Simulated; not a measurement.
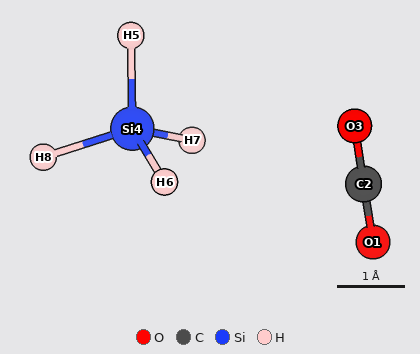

Figure 1. The structure as given in the input (ball-and-stick view, seen at a tilt; atoms are numbered from 1 in the order of the input). Bond lengths as drawn: C–O 1.14 Å and H–Si 1.46 Å.

**Geometry relaxation, with input and output: CH$_{4}$O$_{2}$Si (part 1 of 2)**

The run: geometry relaxation of CH$_{4}$O$_{2}$Si, SMILES O=C=O.[SiH4]. Method and program: RKS PBE-D4/def2-SVP.

Figures and captions count atoms from 1; the log counts them from 0 in places.

Output:
```
Functional definition: PBE
  name "PBE"
  cite "Perdew, Burke & Ernzerhof, Phys. Rev. Lett. 77, 3865 (1996) doi:10.1103/PhysRevLett.77.3865"
  parent pbe
  parameter kappa = 0.804
  parameter beta = 0.06672455060314922
  exchange = pbe_x(kappa = kappa, mu = beta*pi^2/3)
  correlation = pbe_c(beta = beta)
872 factors; their error is unknown
mean field evaluation 1: about -13053.4917 eV, gradient 4.9e1 eV
mean field evaluation 2: about -13046.0394 eV, gradient 8.4e1 eV
mean field evaluation 4: about -13057.9056 eV, gradient 1.2e0 eV
mean field evaluation 8: about -13057.8616 eV, gradient 9.9e-2 eV
mean field -13057.86163605 eV, -479.8675641882 hartree, gradient 5.2e-5 eV, S^2 0.000000; 0 other end points of the search recorded, 0 dependent functions left out
the calculation of the forces begins
reference -13057.86166546 eV, -479.8675652692 hartree; 20, 20 occupied and 60, 60 virtual orbitals, 872 factors
relax step   1: F+E_penalty+E_count = -13057.96311265 eV  Δ(F+E_penalty+E_count) = +0.000e0 eV  max|allowed force component| = 3.407e0 eV/Å  Δτ_max = 0.0000 Å  (24 SCF iters, accepted)
these checks for a lower state are left out or cut short: starts, cluster_reference, orbital_swaps, neighbouring_geometries, increment
872 factors; their error is unknown
mean field evaluation 16: about -13058.0721 eV, gradient 4.5e-2 eV
mean field -13058.02264826 eV, -479.8734812780 hartree, gradient 1.2e-5 eV, S^2 0.000000; 0 other end points of the search recorded, 0 dependent functions left out
[... from here on the field's lines of each further geometry are left out, up to the last ...]
relax step   2: F+E_penalty+E_count = -13058.12502173 eV  Δ(F+E_penalty+E_count) = -1.619e-1 eV  max|allowed force component| = 1.810e-1 eV/Å  Δτ_max = 0.0505 Å  (28 SCF iters, accepted)
relax step   3: F+E_penalty+E_count = -13058.13217002 eV  Δ(F+E_penalty+E_count) = -7.148e-3 eV  max|allowed force component| = 1.411e-1 eV/Å  Δτ_max = 0.0506 Å  (27 SCF iters, accepted)
relax step   4: F+E_penalty+E_count = -13058.13741149 eV  Δ(F+E_penalty+E_count) = -5.241e-3 eV  max|allowed force component| = 5.943e-2 eV/Å  Δτ_max = 0.1045 Å  (28 SCF iters, accepted)
relax step   5: F+E_penalty+E_count = -13058.14026370 eV  Δ(F+E_penalty+E_count) = -2.852e-3 eV  max|allowed force component| = 6.006e-1 eV/Å  Δτ_max = 0.1595 Å  (28 SCF iters, accepted)
relax step   6: F+E_penalty+E_count = -13058.14621774 eV  Δ(F+E_penalty+E_count) = -5.954e-3 eV  max|allowed force component| = 1.530e-1 eV/Å  Δτ_max = 0.1952 Å  (27 SCF iters, accepted)
relax step   7: F+E_penalty+E_count = -13058.15025782 eV  Δ(F+E_penalty+E_count) = -4.040e-3 eV  max|allowed force component| = 7.171e-2 eV/Å  Δτ_max = 0.0656 Å  (28 SCF iters, accepted)
relax step   8: F+E_penalty+E_count = -13058.15197773 eV  Δ(F+E_penalty+E_count) = -1.720e-3 eV  max|allowed force component| = 1.416e-1 eV/Å  Δτ_max = 0.0626 Å  (28 SCF iters, accepted)
relax step   9: F+E_penalty+E_count = -13058.15404494 eV  Δ(F+E_penalty+E_count) = -2.067e-3 eV  max|allowed force component| = 6.739e-3 eV/Å  Δτ_max = 0.0607 Å  (27 SCF iters, accepted)
relax step  10: F+E_penalty+E_count = -13058.14468549 eV  Δ(F+E_penalty+E_count) = +9.359e-3 eV  max|allowed force component| = 8.446e-1 eV/Å  Δτ_max = 0.1977 Å  (32 SCF iters, rejected (line search))
relax step  11: F+E_penalty+E_count = -13058.15549253 eV  Δ(F+E_penalty+E_count) = -1.448e-3 eV  max|allowed force component| = 2.018e-1 eV/Å  Δτ_max = 0.0964 Å  (26 SCF iters, accepted)
relax step  12: F+E_penalty+E_count = -13058.15630446 eV  Δ(F+E_penalty+E_count) = -8.119e-4 eV  max|allowed force component| = 1.963e-1 eV/Å  Δτ_max = 0.0520 Å  (26 SCF iters, accepted)
relax step  13: F+E_penalty+E_count = -13058.15731527 eV  Δ(F+E_penalty+E_count) = -1.011e-3 eV  max|allowed force component| = 1.479e-1 eV/Å  Δτ_max = 0.0469 Å  (28 SCF iters, accepted)
relax step  14: F+E_penalty+E_count = -13058.15829262 eV  Δ(F+E_penalty+E_count) = -9.774e-4 eV  max|allowed force component| = 1.034e-1 eV/Å  Δτ_max = 0.0657 Å  (26 SCF iters, accepted)
relax step  15: F+E_penalty+E_count = -13058.15819543 eV  Δ(F+E_penalty+E_count) = +9.719e-5 eV  max|allowed force component| = 3.088e-1 eV/Å  Δτ_max = 0.0893 Å  (27 SCF iters, rejected (line search))
relax step  16: F+E_penalty+E_count = -13058.15882987 eV  Δ(F+E_penalty+E_count) = -5.373e-4 eV  max|allowed force component| = 9.555e-2 eV/Å  Δτ_max = 0.0446 Å  (26 SCF iters, accepted)
relax step  17: F+E_penalty+E_count = -13058.15946569 eV  Δ(F+E_penalty+E_count) = -6.358e-4 eV  max|allowed force component| = 2.079e-1 eV/Å  Δτ_max = 0.0980 Å  (27 SCF iters, accepted)
relax step  18: F+E_penalty+E_count = -13058.15993152 eV  Δ(F+E_penalty+E_count) = -4.658e-4 eV  max|allowed force component| = 6.304e-2 eV/Å  Δτ_max = 0.0184 Å  (27 SCF iters, accepted)
relax step  19: F+E_penalty+E_count = -13058.16030397 eV  Δ(F+E_penalty+E_count) = -3.724e-4 eV  max|allowed force component| = 3.472e-3 eV/Å  Δτ_max = 0.0314 Å  (26 SCF iters, accepted)
relax step  20: F+E_penalty+E_count = -13058.15400305 eV  Δ(F+E_penalty+E_count) = +6.301e-3 eV  max|allowed force component| = 7.639e-1 eV/Å  Δτ_max = 0.1569 Å  (33 SCF iters, rejected (line search))
relax step  21: F+E_penalty+E_count = -13058.16068802 eV  Δ(F+E_penalty+E_count) = -3.841e-4 eV  max|allowed force component| = 5.792e-2 eV/Å  Δτ_max = 0.0533 Å  (27 SCF iters, accepted)
relax step  22: F+E_penalty+E_count = -13058.16031467 eV  Δ(F+E_penalty+E_count) = +3.734e-4 eV  max|allowed force component| = 2.501e-1 eV/Å  Δτ_max = 0.0728 Å  (27 SCF iters, rejected (line search))
relax step  23: F+E_penalty+E_count = -13058.16090932 eV  Δ(F+E_penalty+E_count) = -2.213e-4 eV  max|allowed force component| = 5.562e-2 eV/Å  Δτ_max = 0.0355 Å  (26 SCF iters, accepted)
relax step  24: F+E_penalty+E_count = -13058.16100578 eV  Δ(F+E_penalty+E_count) = -9.646e-5 eV  max|allowed force component| = 9.817e-2 eV/Å  Δτ_max = 0.0428 Å  (28 SCF iters, accepted)
relax step  25: F+E_penalty+E_count = -13058.16110621 eV  Δ(F+E_penalty+E_count) = -1.004e-4 eV  max|allowed force component| = 5.625e-2 eV/Å  Δτ_max = 0.0097 Å  (28 SCF iters, accepted)
the calculation of the forces begins
reference -13058.05684890 eV, -479.8747381284 hartree; 20, 20 occupied and 60, 60 virtual orbitals, 872 factors
relax step  26: F+E_penalty+E_count = -13058.16118767 eV  Δ(F+E_penalty+E_count) = -8.146e-5 eV  max|allowed force component| = 8.679e-4 eV/Å  Δτ_max = 0.0080 Å  (28 SCF iters, accepted)
872 factors; their error is unknown
mean field evaluation 192: about -13058.1079 eV, gradient 9.5e-2 eV
```

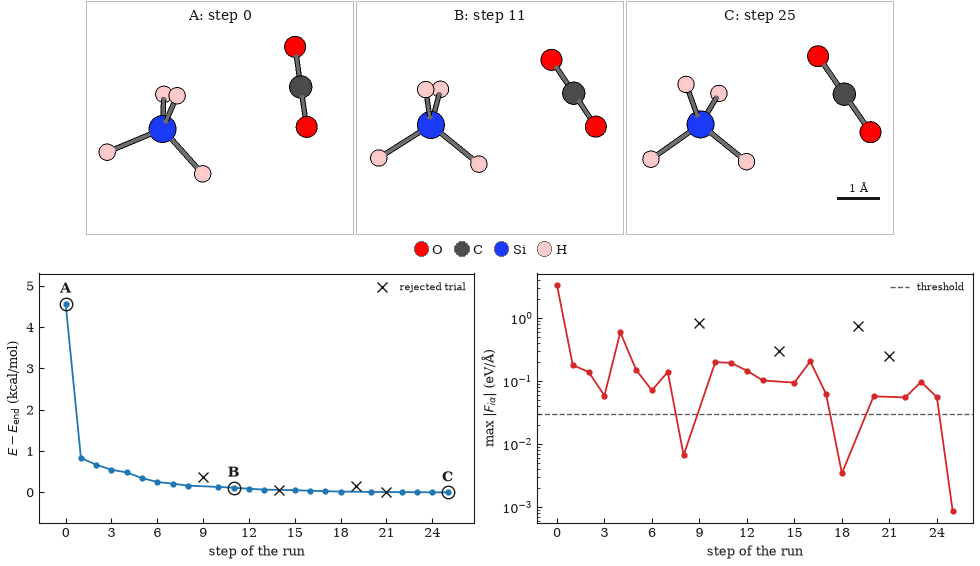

Figure 2. Frames of the relaxation (ball-and-stick view, seen at a tilt) above the curves, on which the letters mark them (the first geometry is step 0 here and step 1 in the log).

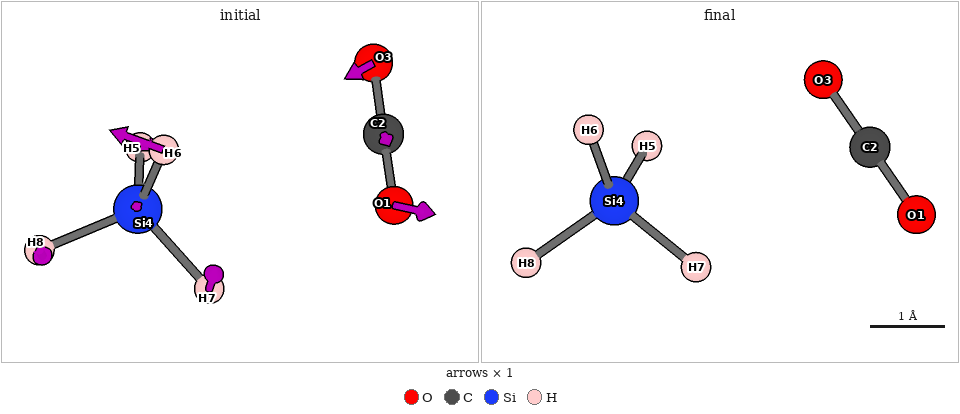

Figure 3. Before (left) and after (right) the relaxation, at one scale (ball-and-stick view, seen at a tilt). The pink arrows give the displacements, at true length. H6 moves most after the best rigid fit: 0.80 Å. By element the largest moves are H 0.80 Å, O 0.70 Å, C 0.25 Å, Si 0.15 Å. Among the contacts that change: Si4–H7 1.462 → 1.505 Å, Si4–H5 1.460 → 1.501 Å, C2–O3 1.144 → 1.175 Å, O1–C2 1.144 → 1.173 Å. Over 25 geometry steps the energy falls by 4.57 kcal/mol. The largest force component goes from 3.4 to 0.00087 eV/Å. The line search rejected the trial steps at points 9, 14, 19, 21 (counted from 0) and went back. (Atoms are counted from 1 in the order of the input.)

```
mean field -13058.05681907 eV, -479.8747370320 hartree, gradient 4.5e-6 eV, S^2 0.000000; 1 other end points of the search recorded, 0 dependent functions left out
the calculation of the forces begins
reference -13058.05684890 eV, -479.8747381284 hartree; 20, 20 occupied and 60, 60 virtual orbitals, 872 factors
Total energy: -13058.16121750 eV, -479.8785736036 hartree
Atom 0 at    -0.367254    -1.257401    -2.763827 Å, force    -0.000831    -0.000686    -0.000248 eV/Å
Atom 1 at    -0.286740    -0.172518    -2.324008 Å, force    -0.000083     0.000868     0.000388 eV/Å
Atom 2 at    -0.205943     0.913575    -1.882390 Å, force     0.000332    -0.000119    -0.000459 eV/Å
Atom 3 at     0.172066     0.109207     1.393292 Å, force     0.000110    -0.000188     0.000652 eV/Å
Atom 4 at    -1.020623     1.017523     1.312819 Å, force    -0.000280     0.000059    -0.000548 eV/Å
Atom 5 at     1.408636     0.844615     0.963883 Å, force     0.000227     0.000412     0.000524 eV/Å
Atom 6 at    -0.040936    -1.078936     0.494385 Å, force     0.000774    -0.000376    -0.000445 eV/Å
Atom 7 at     0.340793    -0.376164     2.805747 Å, force    -0.000250     0.000029     0.000135 eV/Å
Dipole moment:    -0.002306     0.014841    -0.022809 e Å
```

Trajectory as extended XYZ (Å, eV, eV/Å), 26 frames, from step=1 to step=26:
```
8
Properties=species:S:1:pos:R:3:forces:R:3 step=1 energy=-13057.96311
O     0.2290   -1.1190   -2.4606    1.0230  -3.3635  -0.2721
C    -0.1017   -0.0283   -2.3614    0.0178  -0.0596  -0.0532
O    -0.4349    1.0624   -2.2723   -1.0457   3.4067   0.3322
Si    0.0614    0.0178    1.4221    0.0358   0.0138  -0.0319
H    -0.8914    1.0978    1.6600   -0.5248   0.6055   0.1319
H     1.0196    0.4296    0.3940    0.4943   0.2137  -0.4947
H    -0.6551   -1.1684    0.9577   -0.3888  -0.6439  -0.2644
H     0.7731   -0.2920    2.6604    0.3883  -0.1726   0.6522
8
Properties=species:S:1:pos:R:3:forces:R:3 step=2 energy=-13058.12502
O     0.2415   -1.1512   -2.4630    0.0415  -0.1297   0.0083
C    -0.1018   -0.0366   -2.3403   -0.0016  -0.0151  -0.0642
O    -0.4478    1.0787   -2.2262   -0.0482   0.1273   0.0542
Si    0.0595    0.0227    1.4087    0.0205   0.0134  -0.0074
H    -0.9096    1.1267    1.6554   -0.1412   0.1648   0.0384
H     1.0454    0.4477    0.3729    0.1377   0.0626  -0.1254
H    -0.6710   -1.1831    0.9230   -0.1056  -0.1677  -0.0848
H     0.7837   -0.3050    2.6694    0.0970  -0.0556   0.1810
8
Properties=species:S:1:pos:R:3:forces:R:3 step=3 energy=-13058.13217
O     0.2482   -1.1603   -2.5123   -0.0384   0.1281   0.0365
C    -0.1042   -0.0510   -2.3488   -0.0067  -0.0043  -0.0511
O    -0.4592    1.0591   -2.1919    0.0358  -0.1411   0.0165
Si    0.0611    0.0318    1.4136    0.0067   0.0099  -0.0046
H    -0.9130    1.1463    1.6658    0.0019   0.0036   0.0032
H     1.0651    0.4652    0.3828    0.0084   0.0065   0.0110
H    -0.6775   -1.1747    0.9046    0.0015   0.0061  -0.0136
H     0.7794   -0.3165    2.6862   -0.0092  -0.0089   0.0020
8
Properties=species:S:1:pos:R:3:forces:R:3 step=4 energy=-13058.13741
O     0.2377   -1.1834   -2.5226   -0.0164   0.0594   0.0205
C    -0.1220   -0.0800   -2.3413    0.0019  -0.0371  -0.0396
O    -0.4842    1.0236   -2.1642    0.0076  -0.0402   0.0291
Si    0.0723    0.0493    1.4096   -0.0164   0.0403  -0.0230
H    -0.9064    1.1559    1.6787    0.0036   0.0007   0.0054
H     1.1125    0.5237    0.4365    0.0271   0.0163  -0.0057
H    -0.6513   -1.1255    0.8162   -0.0133  -0.0201  -0.0198
H     0.7414   -0.3637    2.6870    0.0059  -0.0193   0.0332
8
Properties=species:S:1:pos:R:3:forces:R:3 step=5 energy=-13058.14026
O     0.2497   -1.2023   -2.5932   -0.2095   0.6006   0.1661
C    -0.1333   -0.1233   -2.3072   -0.0072  -0.0248  -0.0369
O    -0.5189    0.9564   -2.0238    0.2039  -0.5883  -0.1319
Si    0.0791    0.0768    1.3853    0.0252  -0.0036   0.0160
H    -0.8941    1.1861    1.6730    0.0241  -0.0266  -0.0165
H     1.1659    0.5783    0.4704   -0.0433  -0.0272   0.0560
H    -0.6429   -1.0684    0.7213    0.0398   0.0561   0.0125
H     0.6945   -0.4037    2.6740   -0.0330   0.0139  -0.0652
8
Properties=species:S:1:pos:R:3:forces:R:3 step=6 energy=-13058.14622
O     0.2212   -1.2346   -2.6211   -0.0270   0.0828   0.0195
C    -0.1684   -0.1769   -2.2912   -0.0098  -0.0221  -0.0101
O    -0.5601    0.8809   -1.9600    0.0300  -0.0566  -0.0213
Si    0.1004    0.1104    1.3780    0.0715  -0.1261  -0.0814
H    -0.8847    1.2019    1.6824    0.0000  -0.0068  -0.0059
H     1.2547    0.6761    0.5801   -0.1213  -0.0753   0.1112
H    -0.5804   -0.9735    0.5627    0.1118   0.1448   0.1408
H     0.6174   -0.4844    2.6691   -0.0552   0.0593  -0.1530
8
Properties=species:S:1:pos:R:3:forces:R:3 step=7 energy=-13058.15026
O     0.2100   -1.2223   -2.6775   -0.0152   0.0483   0.0132
C    -0.1744   -0.1690   -2.3292   -0.0093  -0.0153  -0.0065
O    -0.5608    0.8848   -1.9804    0.0206  -0.0355   0.0014
Si    0.1015    0.1090    1.3981    0.0380  -0.0717  -0.0190
H    -0.8907    1.2040    1.6669    0.0105  -0.0113  -0.0071
H     1.2624    0.6485    0.6060   -0.0458  -0.0098   0.0226
H    -0.5607   -0.9999    0.6194    0.0291   0.0618   0.0220
H     0.6127   -0.4552    2.6968   -0.0278   0.0335  -0.0267
8
Properties=species:S:1:pos:R:3:forces:R:3 step=8 energy=-13058.15198
O     0.1782   -1.2143   -2.7243   -0.0475   0.1416   0.0536
C    -0.1814   -0.1701   -2.3231   -0.0084  -0.0133  -0.0118
O    -0.5427    0.8749   -1.9213    0.0498  -0.1286  -0.0426
Si    0.1088    0.1043    1.3940   -0.0328   0.0540   0.0213
H    -0.8975    1.1960    1.6219    0.0068  -0.0120  -0.0079
H     1.2748    0.6447    0.6197    0.0338   0.0061  -0.0100
H    -0.5284   -1.0121    0.6172   -0.0049  -0.0350  -0.0138
H     0.5883   -0.4235    2.7158    0.0032  -0.0128   0.0112
```

The run behind this (8 atoms in its input) took 14 s on 4 threads of Arm Neoverse V2. Command: `dft run in.yaml --threads 4 --pin off --events-out ev --progress --plain --max-ram 9574MiB`. The host was shared, so the time is rough. The program was a development build.
